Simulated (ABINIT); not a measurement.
# Quasiparticle gap of KI (Pm-3m) in ABINIT, part 2 of 2

How does a plane-wave GW calculation on KI (Pm-3m) run from the first input to the gap?

ABINIT 10.8.3; LDA and many-body steps on it, plane waves. Known limits of the many-body steps: not at the basis limit; no spin-orbit coupling; coarse k mesh.

So far. Step 2 (Ground state): The gap is indirect, with the least direct gap 0.37 eV higher. Step 3 (Bands along the symmetry lines): The gap is 2.984 eV, as in the run before at this level.

### 4. Empty states on the mesh, 2×2×2 mesh, 44 bands

Level of this step: DFT, LDA, plane waves, norm-conserving pseudopotentials (ABINIT).

The sums over transitions need many empty states on a uniform mesh; this step solves for them.

File run.abi:

```
acell 3*1.0 Angstrom
rprim 
  4.291196660000 0.000000000000 0.000000000000
  0.000000000000 4.291196660000 0.000000000000
  0.000000000000 0.000000000000 4.291196660000
ntypat 2
znucl 19 53
natom 2
typat 1 2
xred 
  0.000000000000 0.000000000000 0.000000000000
  0.500000000000 0.500000000000 0.500000000000
pp_dirpath "pseudos"
pseudos "K.upf, I.upf"
ecut 32
ngkpt 2 2 2
nshiftk 1
shiftk 0 0 0
kptopt 1
chksymbreak 0
iscf -2
irdden 1
istwfk *1
nband 44
nbdbuf 4
tolwfr 1e-09
nstep 60
prtvol 0
indata_prefix "in"
outdata_prefix "out"
tmpdata_prefix "tmp"
```

Started as:

```sh
OMP_NUM_THREADS=1 mpirun -n 4 abinit run.abi > log
```

Numbers of over 12 decimals in the logs are rounded to 6 here.

The program printed:

```text
.Version 10.8.3 of ABINIT. v10.8.2 released Aug 2026.

 Symmetries : space group Pm -3 m (#221); Bravais cP (primitive cubic)
[... echo of the input left out ...]
== DATASET  1 ==================================================================
-   mpi_nproc: 4, omp_nthreads: 1 (-1 if OMP is not activated)

--- !DatasetInfo
iteration_state: {dtset: 1, }
dimensions: {natom: 2, nkpt: 4, mband: 44, nsppol: 1, nspinor: 1, nspden: 1, mpw: 4636, }
cutoff_energies: {ecut:  32.0, pawecutdg:  -1.0, }
electrons: {nelect:   1.60000000E+01, charge:   0.00000000E+00, occopt:   1.00000000E+00, tsmear:   1.00000000E-02, }

 Real(R)+Recip(G) space primitive vectors, cartesian coordinates (Bohr,Bohr^-1):
 R(1)=  8.1091864  0.0000000  0.0000000  G(1)=  0.1233169  0.0000000  0.0000000
 R(2)=  0.0000000  8.1091864  0.0000000  G(2)=  0.0000000  0.1233169  0.0000000
 R(3)=  0.0000000  0.0000000  8.1091864  G(3)=  0.0000000  0.0000000  0.1233169
 Unit cell volume ucvol=  5.3325122E+02 bohr^3
 Angles (23,13,12)=  9.00000000E+01  9.00000000E+01  9.00000000E+01 degrees

 getcut: wavevector=  0.0000  0.0000  0.0000  ngfft=  45  45  45
         ecut(hartree)=     32.000   => boxcut(ratio)=   2.13076

--- Pseudopotential description ------------------------------------------------
- K Generated using ONCVPSP code by D. R. Hamann
- 19.00000   9.00000  180309                  znucl, zion, pspdat
12 -1012 2 -1 2170                            pspcod,pspxc,lmax,lloc,mmax
     nproj     2     2     2
  pspatm : epsatm=    8.21740868
         --- l  ekb(1:nproj) -->
             0   10.940065    0.829722
             1    4.437415    0.568178
             2   -3.386874   -1.066382
 pspatm: atomic psp has been read  and splines computed

- I Generated using ONCVPSP code by D. R. Hamann
- 53.00000   7.00000  180309                  znucl, zion, pspdat
12 -1012 2 -1 1182                            pspcod,pspxc,lmax,lloc,mmax
     nproj     2     2     2
  pspatm : epsatm=   17.18700033
         --- l  ekb(1:nproj) -->
[...]
pspatm: atomic psp has been read  and splines computed

--------------------------------------------------------------------------------

================================================================================
 prteigrs : about to open file out_EIG
 Non-SCF case, kpt    1 (  0.00000  0.00000  0.00000), residuals and eigenvalues=
  3.73E-10  2.08E-10  2.89E-10  8.13E-10  9.79E-10  2.98E-10  7.66E-10  8.42E-10
  2.37E-10  7.15E-10  8.59E-10  8.46E-11  2.27E-10  4.75E-10  1.96E-10  9.96E-10
  2.30E-10  4.32E-10  7.84E-10  2.00E-10  4.78E-10  7.91E-10  1.17E-10  2.32E-10
[...]
6.62E-10  8.95E-09  2.14E-07  5.34E-04
 -1.0190E+00 -4.1802E-01 -4.1802E-01 -4.1802E-01 -3.6608E-01  3.4708E-02
  3.4709E-02  3.4709E-02  1.5790E-01  2.1593E-01  2.1593E-01  3.5111E-01
  3.5111E-01  3.5111E-01  4.3026E-01  4.3026E-01  4.9275E-01  4.9275E-01
  4.9275E-01  5.5035E-01  5.5035E-01  5.5035E-01  5.6081E-01  5.6081E-01
  5.6081E-01  6.9060E-01  7.1541E-01  7.1541E-01  7.5086E-01  8.9210E-01
  8.9210E-01  8.9210E-01  9.8097E-01  9.8097E-01  9.8097E-01  1.0284E+00
  1.0284E+00  1.0284E+00  1.0490E+00  1.0490E+00  1.0620E+00  1.2094E+00
  1.2094E+00  1.2107E+00
 prteigrs : prtvol=0 or 1, do not print more k-points.

--- !ResultsGS
iteration_state: {dtset: 1, }
comment   : Summary of ground state results
lattice_vectors:
- [  8.1091864,   0.0000000,   0.0000000, ]
- [  0.0000000,   8.1091864,   0.0000000, ]
- [  0.0000000,   0.0000000,   8.1091864, ]
lattice_lengths: [   8.10919,    8.10919,    8.10919, ]
lattice_angles: [ 90.000,  90.000,  90.000, ] # degrees, (23, 13, 12)
lattice_volume:   5.3325122E+02
convergence: {deltae:  0.000E+00, res2:  0.000E+00, residm:  9.976E-10, diffor:  0.000E+00, }
etotal    :  -4.30406915E+01
entropy   :   0.00000000E+00
fermie    :   4.82484516E-02
cartesian_stress_tensor: null
pressure_GPa: null
xred      :
- [  0.0000E+00,   0.0000E+00,   0.0000E+00,  K]
- [  5.0000E-01,   5.0000E-01,   5.0000E-01,  I]
cartesian_forces: null
force_length_stats: {min: null, max: null, mean: null, }

 Integrated electronic density in atomic spheres:
 ------------------------------------------------
 Atom  Sphere_radius  Integrated_density
[...]
================================================================================

 ----iterations are completed or convergence reached----

 Mean square residual over all n,k,spin=   48.660E-11; max=  99.763E-11
 reduced coordinates (array xred) for    2 atoms
       0.000000000000      0.000000000000      0.000000000000
       0.500000000000      0.500000000000      0.500000000000

 cartesian coordinates (angstrom) at end:
    1      0.000000     0.000000     0.000000
    2      2.145598     2.145598     2.145598
 length scales=  1.889726125908  1.889726125908  1.889726125908 bohr
              =  1.000000000000  1.000000000000  1.000000000000 angstroms
 prteigrs : about to open file out_EIG
 Eigenvalues (hartree) for nkpt=   4  k points:
 kpt#   1, nband= 44, wtk=  0.12500, kpt=  0.0000  0.0000  0.0000 (reduced coord)
[...]
0.56081    0.69060    0.71541    0.71541    0.75086    0.89210    0.89210    0.89210
   0.98097    0.98097    0.98097    1.02836    1.02836    1.02836    1.04899    1.04899
   1.06195    1.20944    1.20944    1.21073
 prteigrs : prtvol=0 or 1, do not print more k-points.

== END DATASET(S) ==============================================================
================================================================================

 -outvars: echo values of variables after computation  --------
            nband          44
             nkpt           4
          spgroup         221
 [... the other variables as echoed above ...]

 Calculation completed.
```

The job ended after 6.1 s (4 MPI ranks of Arm Neoverse V2, shared host; peak memory 0.27 GiB).

Numbers from this step:

```
gap                                                           : 2.984 eV
k of the valence top                                          : 0.5, 0.5, 0
k of the conduction bottom                                    : 0, 0, 0
least direct gap                                              : 3.352 eV
k points computed                                             : 4
lowest point of the top converged band, above the valence top : 27.23 eV
```

On this mesh the gap is 2.984 eV.

### 5. Screening, 2×2×2 mesh, 40 bands, screening to 87.1 eV

The RPA dielectric matrix is built and inverted for each q.

This step: RPA screening on LDA, plane waves, norm-conserving pseudopotentials.

Edit run.abi of step 4 so:

```diff
@@ -20,10 +20,11 @@
 chksymbreak 0
-iscf -2
-irdden 1
 istwfk *1
-nband 44
-nbdbuf 4
-tolwfr 1e-09
-nstep 60
-prtvol 0
+occopt 1
+irdwfk 1
+optdriver 3
+nband 40
+ecuteps 3.2
+inclvkb 2
+awtr 1
+symchi 1
 indata_prefix "in"
```

The program printed:

```text
.Version 10.8.3 of ABINIT. v10.8.2 released Aug 2026.

 Symmetries : space group Pm -3 m (#221); Bravais cP (primitive cubic)
[... echo of the input left out ...]
== DATASET  1 ==================================================================
-   mpi_nproc: 4, omp_nthreads: 1 (-1 if OMP is not activated)

--- !DatasetInfo
iteration_state: {dtset: 1, }
dimensions: {natom: 2, nkpt: 4, mband: 40, nsppol: 1, nspinor: 1, nspden: 1, mpw: 4636, }
cutoff_energies: {ecut:  32.0, pawecutdg:  -1.0, }
electrons: {nelect:   1.60000000E+01, charge:   0.00000000E+00, occopt:   1.00000000E+00, tsmear:   1.00000000E-02, }

 SCREENING: Calculation of the susceptibility and dielectric matrices

 Based on a program developped by R.W. Godby, V. Olevano, G. Onida, and L. Reining.
 Incorporated in ABINIT by V. Olevano, G.-M. Rignanese, and M. Torrent.
.Using double precision arithmetic ; gwpc =  8

[... cell and pseudopotentials left out ...]
--------------------------------------------------------------------------------

 ==== K-mesh for the wavefunctions ====
 Number of points in the irreducible wedge :     4
[... list of points left out ...]
 Together with 48 symmetry operations and time-reversal symmetry
 yields     8 points in the full Brillouin Zone.

 ==== Q-mesh for the screening function ====
 Number of points in the irreducible wedge :     4
[... list of points left out ...]
 Together with 48 symmetry operations and time-reversal symmetry
 yields     8 points in the full Brillouin Zone.

 setmesh: FFT mesh size selected  =    27x   27x   27
          total number of points  =        19683

 vcoul_init : cutoff-mode = AUXILIARY_FUNCTION
 q-points for optical limit:   1
     1)      0.000010    0.000020    0.000030

- screening: taking advantage of time-reversal symmetry
- Maximum band index for partially occupied states nbvw = 8
- Remaining bands to be divided among processors   nbcw = 32
- Number of bands treated by each node ~8

 Number of electrons calculated from density =   16.0000; Expected =   16.0000
 average of density, n =  0.030005
 r_s =    1.9964
 omega_plasma =   16.7090 [eV]

 calculating chi0 at frequencies [eV] :
  1    0.000000E+00    0.000000E+00
  2    0.000000E+00    1.670897E+01

--------------------------------------------------------------------------------
  q-point number  1        q = ( 0.000000, 0.000000, 0.000000) [r.l.u.]
--------------------------------------------------------------------------------
[... chi0 elements left out ...]
 For q-point:  0.000010 0.000020 0.000030
  dielectric constant =   4.7943
  dielectric constant without local fields =   5.7419

  Average fulfillment of the sum rule on Im[epsilon] for q-point    1 :     56.13  [%]
[... wings left out ...]
  q-point number  2        q = ( 0.500000, 0.000000, 0.000000) [r.l.u.]
--------------------------------------------------------------------------------
[... chi0 elements left out ...]
  Average fulfillment of the sum rule on Im[epsilon] for q-point    2 :     69.69  [%]

 [... 2 further q-points ...]
```

Run time: 2.6 s. Hardware: 4 MPI ranks; peak memory 0.12 GiB.

Numbers from this step:

```yaml
eps_infinity_with_local_fields_on_this_mesh_along_the_program_s_q_direction: 4.794
the_same_without_local_fields: 5.742
plasma_frequency: 16.71 eV
plane_waves_in_the_screening_matrix: 147
```

Local fields lower ε∞ by 17 %. On a Γ-centred mesh this coarse the value itself is usually too large, while a short band sum pulls it down.

### 6. Self-energy, 2×2×2 mesh, 40 bands, screening to 87.1 eV

The self-energy is evaluated for the states that the input lists, and the levels follow from it, in one-shot runs by the linearised quasiparticle equation.

This step: G0W0 on LDA, plane waves, norm-conserving pseudopotentials.

Edit run.abi of step 5 so:

```diff
@@ -23,8 +23,17 @@
 irdwfk 1
-optdriver 3
+optdriver 4
 nband 40
+gwcalctyp 0
+ecutsigx 32
+symsigma 1
+nkptgw 2
+kptgw 
+  0.5000000000 0.5000000000 0.0000000000
+  0.0000000000 0.0000000000 0.0000000000
+bdgw 
+  6 10
+  6 11
 ecuteps 3.2
-inclvkb 2
-awtr 1
-symchi 1
+irdscr 1
+ppmodel 1
 indata_prefix "in"
```

The program printed:

```text
.Version 10.8.3 of ABINIT. v10.8.2 released Aug 2026.

 Symmetries : space group Pm -3 m (#221); Bravais cP (primitive cubic)
[... echo of the input left out ...]
== DATASET  1 ==================================================================
-   mpi_nproc: 4, omp_nthreads: 1 (-1 if OMP is not activated)

--- !DatasetInfo
iteration_state: {dtset: 1, }
dimensions: {natom: 2, nkpt: 4, mband: 40, nsppol: 1, nspinor: 1, nspden: 1, mpw: 4636, }
cutoff_energies: {ecut:  32.0, pawecutdg:  -1.0, }
electrons: {nelect:   1.60000000E+01, charge:   0.00000000E+00, occopt:   1.00000000E+00, tsmear:   1.00000000E-02, }

 SIGMA: Calculation of the GW corrections

 Based on a program developped by R.W. Godby, V. Olevano, G. Onida, and L. Reining.
 Incorporated in ABINIT by V. Olevano, G.-M. Rignanese, and M. Torrent.
.Using double precision arithmetic ; gwpc =  8

[... cell and pseudopotentials left out ...]
--------------------------------------------------------------------------------

 ==== K-mesh for the wavefunctions ====
 Number of points in the irreducible wedge :     4
[... list of points left out ...]
 Together with 48 symmetry operations and time-reversal symmetry
 yields     8 points in the full Brillouin Zone.

 ==== Q-mesh for screening function ====
 Number of points in the irreducible wedge :     4
[... list of points left out ...]
 Together with 48 symmetry operations and time-reversal symmetry
 yields     8 points in the full Brillouin Zone.

 vcoul_init : cutoff-mode = AUXILIARY_FUNCTION
 q-points for optical limit:   1
     1)      0.000010    0.000020    0.000030
 setmesh: FFT mesh size selected  =    45x   45x   45
          total number of points  =        91125

 Number of electrons calculated from density =   16.0000; Expected =   16.0000
 average of density, n =  0.030005
 r_s =    1.9964
 omega_plasma =   16.7090 [eV]

 === KS Band Gaps ===
  >>>> For spin  1
   Minimum direct gap =   3.3522 [eV], located at k-point      :   0.0000  0.0000  0.0000
   Fundamental gap    =   2.9838 [eV], Top of valence bands at :   0.5000  0.5000  0.0000
                                       Bottom of conduction at :   0.0000  0.0000  0.0000
 SIGMA fundamental parameters:
 PLASMON POLE MODEL  1
 number of plane-waves for SigmaX                 4625
 number of plane-waves for SigmaC and W            147
 number of plane-waves for wavefunctions          4625
 number of bands                                    40
 number of independent spin polarizations            1
 number of spinorial components                      1
 number of k-points in IBZ                           4
 number of q-points in IBZ                           4
 number of symmetry operations                      48
 number of k-points in BZ                            8
 number of q-points in BZ                            8
 number of frequencies for dSigma/dE                 9
 frequency step for dSigma/dE [eV]                0.25
 number of omega for Sigma on real axis              0
 max omega for Sigma on real axis  [eV]           0.00
 zcut for avoiding poles [eV]                     0.10

 EPSILON^-1 parameters (SCR file):
 dimension of the eps^-1 matrix on file            147
 dimension of the eps^-1 matrix used               147
 number of plane-waves for wavefunctions          4625
 number of bands                                    40
 number of q-points in IBZ                           4
 number of frequencies                               2
 number of real frequencies                          1
 number of imag frequencies                          1

 matrix elements of self-energy operator (all in [eV])

 Perturbative Calculation

--- !SelfEnergy_ee
iteration_state: {dtset: 1, }
kpoint     : [   0.500,    0.500,    0.000, ]
spin       : 1
KS_gap     :    3.663
QP_gap     :    5.444
Delta_QP_KS:    1.781
data: !SigmaeeData |
     Band     E0 <VxcDFT>   SigX SigC(E0)      Z dSigC/dE  Sig(E)    E-E0       E
        6  -0.429 -10.326 -13.514   2.189   0.801  -0.249 -11.125  -0.799  -1.228
        7  -0.429 -10.326 -13.514   2.189   0.801  -0.249 -11.125  -0.799  -1.228
        8   1.313 -11.349 -14.380   2.272   0.807  -0.239 -11.961  -0.613   0.700
        9   4.976  -7.412  -3.047  -2.964   0.834  -0.199  -6.243   1.169   6.144
       10   6.804  -8.569  -3.617  -2.993   0.832  -0.201  -6.939   1.630   8.434

--- !SelfEnergy_ee
iteration_state: {dtset: 1, }
kpoint     : [   0.000,    0.000,    0.000, ]
spin       : 1
KS_gap     :    3.352
QP_gap     :    5.199
Delta_QP_KS:    1.847
data: !SigmaeeData |
     Band     E0 <VxcDFT>   SigX SigC(E0)      Z dSigC/dE  Sig(E)    E-E0       E
        6   0.944 -11.106 -14.169   2.241   0.806  -0.241 -11.769  -0.663   0.282
        7   0.944 -11.106 -14.169   2.241   0.806  -0.241 -11.769  -0.663   0.282
        8   0.944 -11.106 -14.169   2.241   0.806  -0.241 -11.769  -0.663   0.282
        9   4.297  -7.545  -3.043  -3.083   0.835  -0.198  -6.361   1.184   5.481
       10   5.876  -7.801  -3.166  -2.968   0.833  -0.201  -6.413   1.389   7.264
       11   5.876  -7.801  -3.166  -2.968   0.833  -0.201  -6.413   1.389   7.264

== END DATASET(S) ==============================================================
================================================================================

 -outvars: echo values of variables after computation  --------
           etotal      0.0000000000E+00
            nband          40
             nkpt           4
          spgroup         221
 [... the other variables as echoed above ...]

 Calculation completed.
```

The job ended after 2.8 s (4 MPI ranks; peak memory 0.16 GiB; 11 s of CPU time).

This step gave:

| Property | Result |
| --- | --- |
| G0W0 gap on the points computed | 4.781 eV |
| starting gap on the mesh | 2.984 eV |
| k of the valence top | 0.5, 0.5, 0 |
| k of the conduction bottom | 0, 0, 0 |
| Z at the valence top | 0.807 |
| Z at the conduction bottom | 0.835 |
| least direct G0W0 gap on the computed points | 5.199 eV |

The gap on the mesh goes from 2.98 eV to 4.78 eV, a correction of +1.80 eV.

Limits: finite bands, cutoff and mesh; no spin-orbit coupling; coarse k mesh. v1 is the top filled band, c1 the lowest empty one. The levels before and after the correction (eV, zero at the valence-band top of each column):

```tsv
	conduction bottom	valence top
Kohn-Sham	2.98	0.00
G0W0	4.78	0.00
```

```tsv
	level	energy (eV)
Kohn-Sham	(0.5 0.5 0) v3-v2	-1.742
Kohn-Sham	(0.5 0.5 0) v1	0.000
Kohn-Sham	(0.5 0.5 0) c1	3.663
Kohn-Sham	(0.5 0.5 0) c2	5.491
Kohn-Sham	Γ v3-v1	-0.368
Kohn-Sham	Γ c1	2.984
Kohn-Sham	Γ c2-c3	4.563
G0W0	(0.5 0.5 0) v3-v2	-1.928
G0W0	(0.5 0.5 0) v1	0.000
G0W0	(0.5 0.5 0) c1	5.444
G0W0	(0.5 0.5 0) c2	7.734
G0W0	Γ v3-v1	-0.418
G0W0	Γ c1	4.781
G0W0	Γ c2-c3	6.564
```

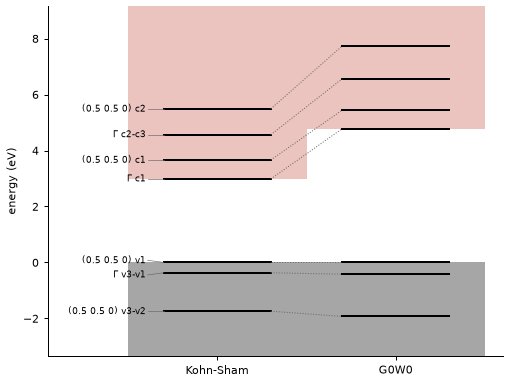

Levels before and after the correction. Shaded: valence and conduction bands.

### 7. Where the time went

Times are wall times on 4 MPI ranks of Arm Neoverse V2, shared host, good to a factor of about two.

```tsv
step	time	share	memory (GiB)
ground state	9.8 s	24 %	0.32
bands along the symmetry lines	19 s	48 %	0.31
empty states on the mesh	6.1 s	15 %	0.27
screening	2.6 s	6 %	0.12
self-energy	2.8 s	7 %	0.16
```

### 8. Outcome

| Item | Value |
| --- | --- |
| LDA gap | 2.98 eV, indirect |
| G0W0 gap on the mesh | 4.78 eV |
| GW settings | 2×2×2 mesh, 40 bands, screening to 87.1 eV, Godby-Needs plasmon pole |
| known limits | not at the basis limit; no spin-orbit coupling; coarse k mesh |

G0W0 moves the gap on the mesh from 2.98 eV to 4.78 eV (+1.80 eV), with Z of 0.81 and 0.83 at the edges. Local fields lower the RPA ε∞ on this mesh from 5.74 to 4.79; a Γ-centred mesh this coarse tends to raise both, most where the direct gap is narrow, while a short band sum lowers them. Only 2 of the mesh's irreducible points were corrected, so a valley elsewhere could overtake. The dearest step here is «bands along the symmetry lines». Bands and cutoff are finite, so the gap is not at the basis limit. The miss can reach some tenths of an eV and take either sign; the mesh is an error of its own. In the G0W0 run levels were corrected at 2 k points alone, so a gap called «on the mesh» is the least over those, and an edge elsewhere would be missed. The 2×2×2 mesh is coarse for this cell, which bears on the long-range parts of exchange and screening. The many-body steps are scalar-relativistic: spin-orbit coupling is not in them.

[Paths, hosts, dates, memory and timing lines, banners, echoed tables and standing remarks are left out of the program output.]

[Logs are printed without paths, hosts, clocks, repeated set-up lines and the standing remarks that a program may print on its own settings, such as how far it seeks lower states.]

[Runs of the session that timed out or met a known fault of the program may be left out.]

[Hosts, paths, dates, database ids (printed as entryN), source tags and the programs' standing remarks are cut or masked in the printed files.]

[G0W0 gaps are taken among the corrected bands and points alone; a level outside them can change the order at an edge.]

[Where the unnamed code stands beside ABINIT at settings called matched, ABINIT's density can come from a denser mesh and the files from another edition; pairs whose starting gaps differed by over 0.03 eV were left out, so agreement reads better than it is.]
